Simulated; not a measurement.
# Lattice vibrations of Ir along high-symmetry lines

Iridium (Ir), cubic, space group Fm3̄m (No. 225), a = 3.810 Å. The plot shows phonons computed with LDA from force constants that density-functional perturbation theory gave on 4 × 4 × 4 wavevectors (a plane-wave cutoff of 816 eV and 16 × 16 × 16 k-points). The density of states is smoothed a little.

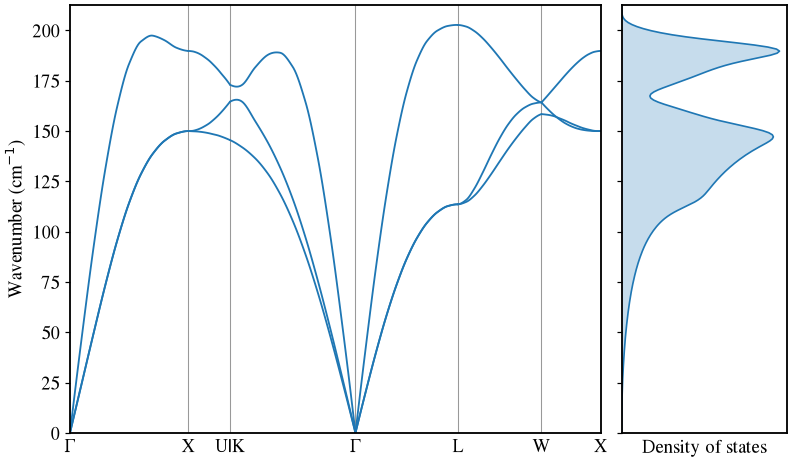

The slopes of the acoustic branches next to Γ give speeds of sound towards X of 2.8 km/s for the two transverse waves and 5.4 km/s for the longitudinal one. Along Γ–X, for example, the two lowest branches coincide: they are the transverse acoustic pair, which reaches 150 cm⁻¹ at X. At 300 K the thermal energy kT corresponds to 209 cm⁻¹; the harmonic heat capacity then reaches 96 % of the classical 3R per mole of atoms. The zero-point energy comes to 27.4 meV per atom.

| point | frequencies (cm⁻¹) |
| --- | --- |
| Γ | 0.0 (3×) |
| X | 150 (2×), 190 |
| U, K | 146, 165, 173 |
| L | 114 (2×), 203 |
| W | 158, 164 (2×) |

Cost of the run (DFPT phonons, LDA, Ir, 1 atom, k-mesh 16×16×16, cutoff 816.3 eV, q-mesh 4×4×4): 42 s of wall time on 8 threads of AMD EPYC 9B14 (Zen 4), shared host.
